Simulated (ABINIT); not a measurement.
# Positron calculation, with input and output: AuTe$_{2}$ (part 1 of 2)

AuTe$_{2}$ (C2/m, 3 atoms in the cell), computed with Kohn-Sham DFT of a periodic cell, LDA, JTH PAW LDA v2.0, no spin polarisation (ABINIT 10.8.3).

The structure derives from an entry of the Crystallography Open Database. The geometry was changed: volume scaled by 1.04.

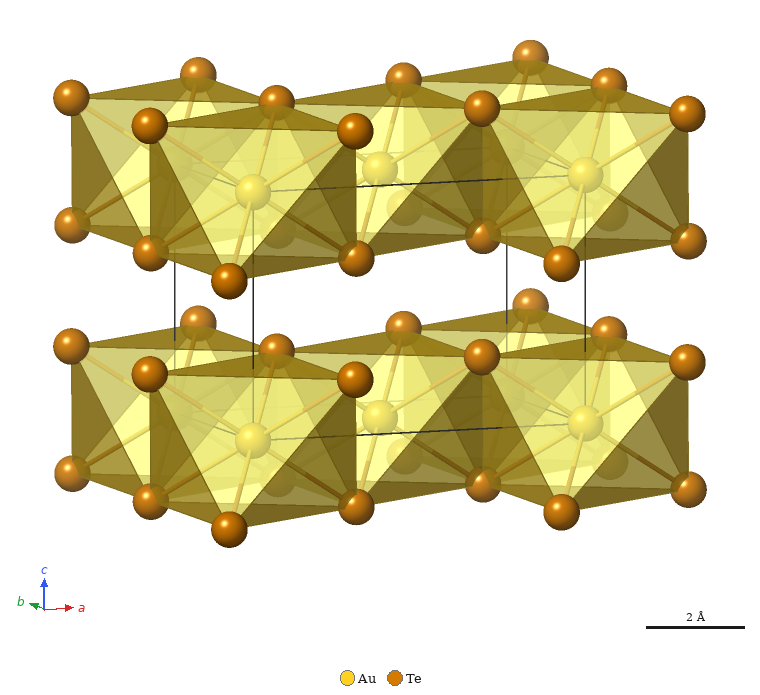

The input geometry (polyhedral view of the cell 2 times as large as that of the calculation, set on its symmetry axes, seen slightly off an axis; polyhedra are completed across the faces of the cell). An atom can appear more than once, as a periodic image.

### Summary

- outcome: converged
- space group (tolerance 0.01 Å): C2/m (12)
- electrons treated: 23
- free energy: −1392.8532 eV
- positron lifetime (one of the program's estimates): 211.0 ps
- Fermi energy: −4.330 eV
- gap on the k-point mesh: none (metallic)
- pressure: −6.13 GPa
- largest force (length of the vector): 0.079 eV/Å
- hardware: 1 thread of Arm Neoverse V2, 24 GiB of memory available, shared host
- wall time: 83 s
- peak memory: 0.14 GiB

Points of doubt noted for this run: PAW basis incomplete for positron. Spin–orbit coupling is left out, which matters for Au. The cell is under a tension of 6.1 GPa at this level, so it is not at its equilibrium volume.

### Input
```
ndtset 2

pp_dirpath "./"
pseudos "Au.LDA_PW-JTH.xml, Te.LDA_PW-JTH.xml"

structure "poscar:POSCAR"
natom 3
chkprim 0
chksymtnons 0
tolsym 1.0e-6

ecut 20.0
pawecutdg 40.0

ixc 7

nstep 80

iomode 3
prteig 0
prtebands 0
prtwf 0

kptopt1 1
ngkpt1 5 5 4
nshiftk1 1
shiftk1 0.0 0.0 0.0
nband1 16
occopt1 3
tsmear1 0.05 eV
tolvrs1 1.0e-10
prtden1 1

positron2 1
ixcpositron2 3
getden2 1
kptopt2 0
nkpt2 1
kpt2 0.0 0.0 0.0
nband2 1
occopt2 2
occ2 1.0
posocc2 1.0
toldfe2 1.0e-7
nline2 10
nnsclo2 2
optforces2 0
optstress2 0
prtden2 0
```

### File POSCAR
```
Te2Au
1.0
    3.6446889813     -2.2363467521      0.0000000000
    3.6446889813      2.2363467521      0.0000000000
   -0.0034070019      0.0000000000      5.1370209954
Au Te
1 2
Direct
    0.0000000000      0.0000000000      0.0000000000  Au
    0.3106500000      0.3106500000      0.7116700000  Te
    0.6893500000      0.6893500000      0.2883300000  Te
```

Launch command:
```bash
abinit run.abi > log 2>&1
```

### What the program printed
```
.Version 10.8.3 of ABINIT
 DATASET    1 : space group C2/m (# 12); Bravais mC (1-face-center monocl.)
================================================================================
 Values of the parameters that define the memory need for DATASET  1.
     intxc =       0    ionmov =       0      iscf =      17    lmnmax =      18
     lnmax =       6     mgfft =      40  mpssoang =       3    mqgrid =    3001
     natom =       3  nloc_mem =       2    nspden =       1   nspinor =       1
    nsppol =       1      nsym =       4    n1xccc =       1    ntypat =       2
    occopt =       3   xclevel =       1
       mpw =        2434          nfft =       51840          nkpt =          33
 PAW method is used; the additional fine FFT grid is defined by:
   mgfftf=        60    nfftf =    138240
================================================================================
================================================================================

 DATASET    2 : space group C2/m (# 12); Bravais mC (1-face-center monocl.)
================================================================================
 Values of the parameters that define the memory need for DATASET  2.
     intxc =       0    ionmov =       0      iscf =      17    lmnmax =      18
     lnmax =       6     mgfft =      40  mpssoang =       3    mqgrid =    3001
     natom =       3  nloc_mem =       2    nspden =       1   nspinor =       1
    nsppol =       1      nsym =       4    n1xccc =       1    ntypat =       2
    occopt =       2   xclevel =       1
       mpw =        1208          nfft =       51840          nkpt =           1
 PAW method is used; the additional fine FFT grid is defined by:
   mgfftf=        60    nfftf =    138240
================================================================================
================================================================================

--------------------------------------------------------------------------------
------------- Echo of variables that govern the present computation ------------
--------------------------------------------------------------------------------
 -outvars: echo values of preprocessed input variables --------
            acell      1.0000000000E+00  1.0000000000E+00  1.0000000000E+00 Bohr
              amu      1.96966540E+02  1.27600000E+02
          chkprim           0
      chksymtnons           0
             ecut      2.00000000E+01 Hartree
           getden1          0
           getden2          1
              ixc           7
      ixcpositron1          1
      ixcpositron2          3
           jdtset        1    2
           kptopt1          1
           kptopt2          0
         kptrlatt        5    0    0      0    5    0      0    0    4
          kptrlen1     3.88302597E+01
          kptrlen2     3.00000000E+01
            natom           3
            nband1         16
            nband2          1
           ndtset           2
            ngfft          36      36      40
          ngfftdg          48      48      60
             nkpt1         33
             nkpt2          1
            nline1          4
            nline2         10
           nnsclo1          0
           nnsclo2          2
            nstep          80
             nsym           4
           ntypat           2
           occopt1          3
           occopt2          2
        optforces1          2
        optforces2          0
        optstress1          1
        optstress2          0
        pawecutdg      4.00000000E+01 Hartree
         positron1          0
         positron2          1
           prtden1          1
           prtden2          0
        prtebands           0
           prteig           0
            prtwf           0
            rprim      6.8874639888E+00 -4.2260828840E+00  0.0000000000E+00
                       6.8874639888E+00  4.2260828840E+00  0.0000000000E+00
                      -6.4383005014E-03  0.0000000000E+00  9.7075627843E+00
           shiftk1     0.00000000E+00  0.00000000E+00  0.00000000E+00
           shiftk2     5.00000000E-01  5.00000000E-01  5.00000000E-01
          spgroup          12
           toldfe1     0.00000000E+00 Hartree
           toldfe2     1.00000000E-07 Hartree
           tolsym      1.00000000E-06
           tolvrs1     1.00000000E-10
           tolvrs2     0.00000000E+00
           tsmear1     1.83746611E-03 Hartree
           tsmear2     1.00000000E-02 Hartree
            typat      1  2  2
           useylm           1
           xangst      0.0000000000E+00  0.0000000000E+00  0.0000000000E+00
                       2.2620206030E+00  1.7493884091E-16  3.6558637318E+00
                       5.0239503577E+00  6.0063048395E-17  1.4811572636E+00
            xcart      0.0000000000E+00  0.0000000000E+00  0.0000000000E+00
                       4.2745994309E+00  3.3058649810E-16  6.9085812067E+00
                       9.4938902461E+00  1.1350271175E-16  2.7989815776E+00
             xred      0.0000000000E+00  0.0000000000E+00  0.0000000000E+00
                       3.1065000000E-01  3.1065000000E-01  7.1167000000E-01
                       6.8935000000E-01  6.8935000000E-01  2.8833000000E-01
            znucl       79.00000   52.00000

================================================================================

 chkinp: Checking input parameters for consistency, jdtset=   1.

 chkinp: Checking input parameters for consistency, jdtset=   2.

================================================================================
== DATASET  1 ==================================================================

--- !DatasetInfo
iteration_state: {dtset: 1, }
dimensions: {natom: 3, nkpt: 33, mband: 16, nsppol: 1, nspinor: 1, nspden: 1, mpw: 2434, }
cutoff_energies: {ecut:  20.0, pawecutdg:  40.0, }
electrons: {nelect:   2.30000000E+01, charge:   0.00000000E+00, occopt:   3.00000000E+00, tsmear:   1.83746611E-03, }
meta: {optdriver: 0, ionmov: 0, optcell: 0, iscf: 17, paral_kgb: 0, }
...

 Exchange-correlation functional for the present dataset will be:
  LDA: Perdew-Wang 92 LSD fit to Ceperley-Alder data - ixc=7
  J.P.Perdew and Y.Wang, PRB 45, 13244 (1992)

 Real(R)+Recip(G) space primitive vectors, cartesian coordinates (Bohr,Bohr^-1):
 R(1)=  6.8874640 -4.2260829  0.0000000  G(1)=  0.0725957 -0.1183129  0.0000481
 R(2)=  6.8874640  4.2260829  0.0000000  G(2)=  0.0725957  0.1183129  0.0000481
 R(3)= -0.0064383  0.0000000  9.7075628  G(3)=  0.0000000  0.0000000  0.1030125
 Unit cell volume ucvol=  5.6511594E+02 bohr^3
 Angles (23,13,12)=  9.00323889E+01  9.00323889E+01  6.30657708E+01 degrees

 Coarse grid specifications (used for wave-functions):

 getcut: wavevector=  0.0000  0.0000  0.0000  ngfft=  36  36  40
         ecut(hartree)=     20.000   => boxcut(ratio)=   2.04677

 Fine grid specifications (used for densities):

 getcut: wavevector=  0.0000  0.0000  0.0000  ngfft=  48  48  60
         ecut(hartree)=     40.000   => boxcut(ratio)=   2.08645

--- Pseudopotential description ------------------------------------------------
- pspini: atom type   1  psp file is ./Au.LDA_PW-JTH.xml
 Pseudopotential format is: paw10
 basis_size (lnmax)=  6 (lmn_size= 18), orbitals=   0   0   1   1   2   2
 Spheres core radius: rc_sph= 2.50869560
 Shapefunction is SIN type: shapef(r)=[sin(pi*r/rshp)/(pi*r/rshp)]**2
 Radius for shape functions =  2.26305713
 Compensation charge density is not taken into account in XC energy/potential

- pspini: atom type   2  psp file is ./Te.LDA_PW-JTH.xml
 Pseudopotential format is: paw10
 basis_size (lnmax)=  4 (lmn_size=  8), orbitals=   0   0   1   1
 Spheres core radius: rc_sph= 2.31107438
 Shapefunction is SIN type: shapef(r)=[sin(pi*r/rshp)/(pi*r/rshp)]**2
 Radius for shape functions =  2.10488624
 Compensation charge density is not taken into account in XC energy/potential

   5.79859412E+03                                ecore*ucvol(ha*bohr**3)
--------------------------------------------------------------------------------

================================================================================

--- !BeginCycle
iteration_state: {dtset: 1, }
solver: {iscf: 17, nstep: 80, nline: 4, wfoptalg: 10, }
tolerances: {tolvrs: 1.00E-10, }
...

     iter   Etot(hartree)      deltaE(h)  residm     nres2
 ETOT  1  -51.091943007179    -5.109E+01 5.453E-02 1.383E+01
 ETOT  2  -51.287638879560    -1.957E-01 1.633E-02 1.720E+01
 ETOT  3  -51.184592877012     1.030E-01 6.711E-03 4.309E+00
 ETOT  4  -51.178496920913     6.096E-03 3.710E-03 1.176E+00
 ETOT  5  -51.183912213304    -5.415E-03 1.049E-03 1.421E+00
 ETOT  6  -51.187712202585    -3.800E-03 2.122E-03 7.367E-01
 ETOT  7  -51.188078835380    -3.666E-04 4.620E-04 9.124E-01
 ETOT  8  -51.188718899344    -6.401E-04 6.024E-04 1.318E+00
 ETOT  9  -51.186599057422     2.120E-03 1.180E-04 3.213E-01
 ETOT 10  -51.187176876391    -5.778E-04 2.508E-04 3.343E-01
 ETOT 11  -51.187127895750     4.898E-05 6.758E-05 3.163E-01
 ETOT 12  -51.186776525905     3.514E-04 3.522E-05 1.761E-01
 ETOT 13  -51.186702980099     7.355E-05 1.772E-05 1.240E-01
 ETOT 14  -51.186790145160    -8.717E-05 9.380E-06 1.494E-01
 ETOT 15  -51.186366453030     4.237E-04 2.418E-05 2.109E-03
 ETOT 16  -51.186483778612    -1.173E-04 1.314E-05 2.954E-02
 ETOT 17  -51.186456614255     2.716E-05 3.916E-06 2.658E-02
 ETOT 18  -51.186402009122     5.461E-05 7.579E-06 1.415E-03
 ETOT 19  -51.186411322138    -9.313E-06 4.239E-06 9.722E-04
 ETOT 20  -51.186410659502     6.626E-07 5.001E-06 4.073E-04
 ETOT 21  -51.186409806942     8.526E-07 3.285E-06 1.674E-06
 ETOT 22  -51.186410569743    -7.628E-07 4.062E-06 4.600E-05
 ETOT 23  -51.186410468520     1.012E-07 2.763E-06 7.538E-06
 ETOT 24  -51.186410453633     1.489E-08 3.392E-06 4.485E-07
 ETOT 25  -51.186410469087    -1.545E-08 2.312E-06 2.229E-06
 ETOT 26  -51.186410463351     5.735E-09 2.829E-06 1.360E-07
 ETOT 27  -51.186410463619    -2.677E-10 1.931E-06 1.344E-09
 ETOT 28  -51.186410463776    -1.567E-10 2.359E-06 8.592E-11

 At SCF step   28       nres2   =  8.59E-11 < tolvrs=  1.00E-10 =>converged.

 Cartesian components of stress tensor (hartree/bohr^3)
  sigma(1 1)=  1.70730071E-04  sigma(3 2)=  0.00000000E+00
  sigma(2 2)=  2.67545150E-04  sigma(3 1)=  2.63133262E-05
  sigma(3 3)=  1.86603523E-04  sigma(2 1)=  0.00000000E+00

--- !ResultsGS
iteration_state: {dtset: 1, }
comment   : Summary of ground state results
lattice_vectors:
- [  6.8874640,  -4.2260829,   0.0000000, ]
- [  6.8874640,   4.2260829,   0.0000000, ]
- [ -0.0064383,   0.0000000,   9.7075628, ]
lattice_lengths: [   8.08065,    8.08065,    9.70756, ]
lattice_angles: [ 90.032,  90.032,  63.066, ] # degrees, (23, 13, 12)
lattice_volume:   5.6511594E+02
convergence: {deltae: -1.567E-10, res2:  8.592E-11, residm:  2.359E-06, diffor: null, }
etotal    :  -5.11864105E+01
entropy   :   0.00000000E+00
fermie    :  -1.59142594E-01
cartesian_stress_tensor: # hartree/bohr^3
- [  1.70730071E-04,   0.00000000E+00,   2.63133262E-05, ]
- [  0.00000000E+00,   2.67545150E-04,   0.00000000E+00, ]
- [  2.63133262E-05,   0.00000000E+00,   1.86603523E-04, ]
pressure_GPa:  -6.1282E+00
xred      :
- [  0.0000E+00,   0.0000E+00,   0.0000E+00, Au]
- [  3.1065E-01,   3.1065E-01,   7.1167E-01, Te]
- [  6.8935E-01,   6.8935E-01,   2.8833E-01, Te]
cartesian_forces: # hartree/bohr
- [ -0.00000000E+00,  -0.00000000E+00,  -0.00000000E+00, ]
- [ -1.18843113E-03,  -3.59020407E-20,   9.74604026E-04, ]
- [  1.18843113E-03,   3.59020407E-20,  -9.74604026E-04, ]
force_length_stats: {min:   0.00000000E+00, max:   1.53695203E-03, mean:   1.02463469E-03, }
...

 Integrated electronic density in atomic spheres:
 ------------------------------------------------
 Atom  Sphere_radius  Integrated_density
    1        2.50870          9.47169388
    2        2.31107          3.04234188
    3        2.31107          3.04234188

================================================================================

 ----iterations are completed or convergence reached----
```
